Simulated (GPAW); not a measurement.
# GaN: what the settings do to the optical spectrum, part 2 of 2

Aim: to see which settings the spectrum of GaN depends on, and what each costs.

GPAW 26.7.0; DFT, PBE, plane-wave PAW (GPAW data sets), scalar-relativistic, RPA, optical limit.

So far, electronic dielectric constant ε∞, mean over x, y and z (by symmetry where fewer were run): step 3 (dielectric function, RPA) 5.65.

## 7. ALDA kernel with scissors of 0.5 eV

Level of this step: DFT, PBE, plane-wave PAW (GPAW data sets), scalar-relativistic, linear-response TDDFT with the ALDA kernel, optical limit (GPAW).

Contents of df.py:

```python
from gpaw.response.df import DielectricFunction

df = DielectricFunction('full.gpw', frequencies={'type': 'nonlinear', 'domega0': 0.03, 'omega2': 8},
                        ecut=70,
                        eta=0.12,
                        nbands=20,
                        eshift=0.5,
                        txt='df.txt')
for direction in ['x']:
    df.get_dielectric_function(xc='ALDA', direction=direction, filename=f'df_{direction}.csv')
```

The run is started by

```sh
$ OMP_NUM_THREADS=1 python df.py
```

The program printed:

```text
Using integrator: PointIntegrator
NonLinearFrequencyDescriptor(from 0.000 to 54.352 eV, 476 points)
Nonperiodic BCs:  [False False False]
Using integrator: PointIntegrator
NonLinearFrequencyDescriptor(from 0.000 to 54.352 eV, 476 points)
Nonperiodic BCs:  [False False False]

Calculating chi0 body with:
    Ground state adapter containing:
    Number of spins: 1
    Number of kpoints: 4096
    Number of irreducible kpoints: 145
    Number of completely occupied states: 4
    Number of partially occupied states: 4

    Linear response parametrization:
    q_c: [0.0, 0.0, 0.0]
[...]
Calculating chi0 optical extensions with:
    Ground state adapter containing:
    Number of spins: 1
    Number of kpoints: 4096
    Number of irreducible kpoints: 145
    Number of completely occupied states: 4
    Number of partially occupied states: 4

    Linear response parametrization:
    Number of frequency points: 476
    Planewave cutoff: 70.0
    Number of bands: 20
    Number of planewaves: 27
    Broadening (eta): 0.12
Integrating chi0 head and wings.

Symmetries of q_c:
    Direct symmetries (Uq -> q): 24
    Indirect symmetries (TUq -> q): 24
In total 48 allowed symmetries.

145 groups of equivalent kpoints. 96.4599609375% reduction.

Integral kind: spectral function wings
```

The job ended after 5.7 s (1 thread of Arm Neoverse V2, shared host; peak memory 0.4 GiB).

Read-outs, printed or worked out from the files:

| Quantity | Value |
| --- | --- |
| electronic dielectric constant ε∞, mean over x, y and z (by symmetry where fewer were run) | 5.525 |
| main peak of Im epsilon, first axis | 7.025 eV |

The Im ε has structure finer than the step of the table below, so its rows give means over 0.5 eV, whole bins alone (the curve runs from 0 to 14.0 eV). Peaks (eV: height): base run 6.55: 7.90, 7.32: 8.21, 9.22: 5.85, 11.79: 5.76; ALDA kernel with scissors of 0.5 eV 7.04: 8.69, 7.79: 8.34, 9.68: 6.26, 12.26: 5.94.

The runs together. The Im ε by photon energy; means over each step:

```
photon energy (eV)  base run  ALDA kernel with scissors of 0.5 eV
               0.5    0.0225                               0.0158
               1.0    0.0573                               0.0355
               1.5     0.234                               0.0700
               2.0     0.734                                0.254
               2.5      1.26                                0.784
               3.0      1.74                                 1.35
               3.5      1.50                                 1.89
               4.0      2.18                                 1.64
               4.5      2.22                                 2.42
               5.0      2.85                                 2.49
               5.5      3.74                                 3.26
               6.0      5.57                                 4.31
               6.5      7.06                                 6.37
               7.0      7.25                                 7.87
               7.5      7.65                                 7.66
               8.0      5.25                                 7.48
               8.5      3.62                                 5.02
               9.0      4.81                                 3.51
               9.5      5.60                                 5.08
              10.0      5.03                                 5.89
              10.5      4.11                                 5.13
              11.0      3.90                                 4.18
              11.5      5.01                                 4.09
              12.0      5.20                                 5.31
              12.5      4.17                                 5.22
              13.0      2.99                                 4.09
              13.5      2.51                                 2.86
```

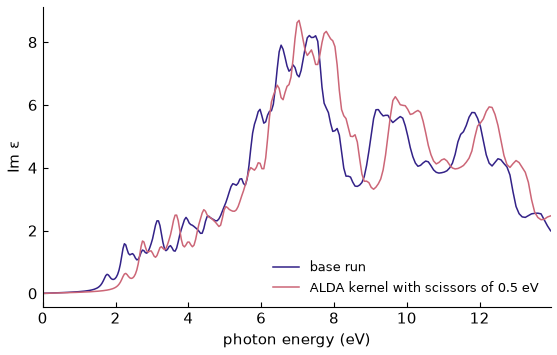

Im ε, plotted against photon energy.

ε∞ goes from 5.65 to 5.52 and the main peak goes from 7.33 to 7.02 eV, at about the same cost with the bands' step included (this step alone took 5.7 s, against 5 s). Kernel and scissors change together here, so their effects are mixed.

## 8. ALDA kernel with scissors of 1 eV

df.py: that of step 7 with these lines changed.

```diff
@@ -6,3 +6,3 @@
                         nbands=20,
-                        eshift=0.5,
+                        eshift=1,
                         txt='df.txt')
```

The run is started by

```sh
$ OMP_NUM_THREADS=1 python df.py
```

The program printed:

```text
Using integrator: PointIntegrator
NonLinearFrequencyDescriptor(from 0.000 to 54.352 eV, 476 points)
Nonperiodic BCs:  [False False False]
Using integrator: PointIntegrator
NonLinearFrequencyDescriptor(from 0.000 to 54.352 eV, 476 points)
Nonperiodic BCs:  [False False False]

Calculating chi0 body with:
    Ground state adapter containing:
    Number of spins: 1
    Number of kpoints: 4096
    Number of irreducible kpoints: 145
    Number of completely occupied states: 4
    Number of partially occupied states: 4

    Linear response parametrization:
    q_c: [0.0, 0.0, 0.0]
[...]
Calculating chi0 optical extensions with:
    Ground state adapter containing:
    Number of spins: 1
    Number of kpoints: 4096
    Number of irreducible kpoints: 145
    Number of completely occupied states: 4
    Number of partially occupied states: 4

    Linear response parametrization:
    Number of frequency points: 476
    Planewave cutoff: 70.0
    Number of bands: 20
    Number of planewaves: 27
    Broadening (eta): 0.12
Integrating chi0 head and wings.

Symmetries of q_c:
    Direct symmetries (Uq -> q): 24
    Indirect symmetries (TUq -> q): 24
In total 48 allowed symmetries.

145 groups of equivalent kpoints. 96.4599609375% reduction.

Integral kind: spectral function wings
```

Wall time 5.7 s (1 thread); peak memory 0.4 GiB.

Numbers from this step:

```
electronic dielectric constant ε∞, mean over x, y and z (by symmetry where fewer were run) : 5.218
main peak of Im epsilon, first axis                                                        : 7.527 eV
```

The Im ε has structure finer than the step of the table below, so its rows give means over 1 eV, whole bins alone (the curve runs from 0 to 14.0 eV). Peaks (eV: height): base run 6.5: 7.90, 7.3: 8.21, 9.2: 5.85, 11.8: 5.76; ALDA kernel with scissors of 1 eV 4.2: 2.53, 7.6: 8.68, 8.3: 8.38, 10.2: 6.24, 12.8: 5.94.

The runs together. Im ε against photon energy; means over each step:

```
photon energy (eV)  base run  ALDA kernel with scissors of 1 eV
                 1    0.0664                             0.0249
                 2     0.787                             0.0850
                 3      1.55                              0.843
                 4      1.97                               1.68
                 5      2.91                               2.19
                 6      5.41                               3.31
                 7      7.56                               6.21
                 8      5.36                               7.92
                 9      4.69                               5.11
                10      4.92                               4.89
                11      4.14                               5.06
                12      4.98                               4.33
                13      3.17                               5.05
```

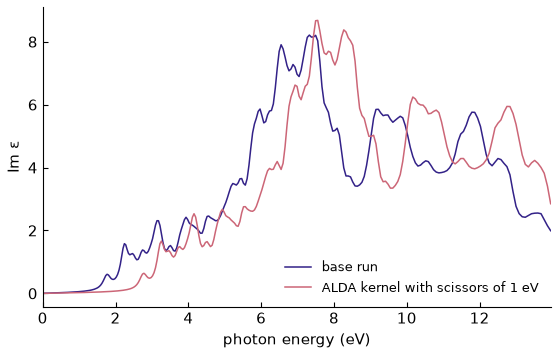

Im ε, plotted against photon energy.

ε∞ goes from 5.65 to 5.22 and the main peak goes from 7.33 to 7.53 eV, at about the same cost with the bands' step included (this step alone took 5.7 s, against 5 s). Kernel and scissors change together here, so their effects are mixed.

## 9. Cost and result

Times include the step that made the bands; memory is that of the last step alone.

Times are for 1 thread of Arm Neoverse V2, shared host. Results by setting:

```
no.                                  run  electronic dielectric constant ε∞, mean over x, y and z (by symmetry where fewer were run)  main peak of Im epsilon, first axis (eV)  time  memory (GiB)
  1             dielectric function, RPA                                                                                       5.649                                     7.325  35 s          0.21
  2                     scissors of 2 eV                                                                                       4.576                                     9.466  35 s          0.21
  3                     scissors of 3 eV                                                                                       4.229                                     10.46  35 s          0.21
  4                          ALDA kernel                                                                                       5.896                                     6.524  36 s           0.4
  5  ALDA kernel with scissors of 0.5 eV                                                                                       5.525                                     7.025  36 s           0.4
  6    ALDA kernel with scissors of 1 eV                                                                                       5.218                                     7.527  36 s           0.4
```

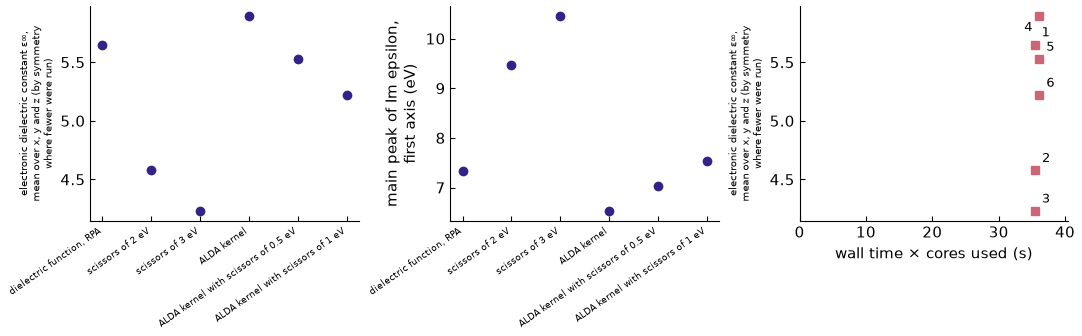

The series as plots; the last panel sets the first result against cost, with the runs numbered as in the table.

## 10. What came out

| Property | Result |
| --- | --- |
| electronic dielectric constant ε∞, mean over x, y and z (by symmetry where fewer were run) (RPA) | 5.65 |
| main peak of Im epsilon, first axis | 7.33 eV |

ε∞ moves most in “scissors of 3 eV” (-25 %), “scissors of 2 eV” (-19 %) and “ALDA kernel with scissors of 1 eV” (-8 %). On the mesh the gap is 1.76 eV and the least direct gap 1.76 eV. Across the runs of step 9 the electronic dielectric constant ε∞, mean over x, y and z (by symmetry where fewer were run) runs from 4.23 (scissors of 3 eV) to 5.90 (ALDA kernel). In the base spectrum excitons and phonon-assisted transitions are missing; PBE gaps are as a rule too small, which pulls the onset down and ε∞ up. The sum runs over mesh points, so small or evenly spaced maxima can still be ripples of the mesh.

[Machine, clock and banner lines and Python warnings are left out of the logs.]

[Logs are printed without paths, hosts, clocks, repeated set-up lines and the standing remarks that a program may print on its own settings, such as how far it seeks lower states.]

[Hosts, paths, dates, database ids (printed as entryN), source tags and the programs' standing remarks are cut or masked in the printed files.]
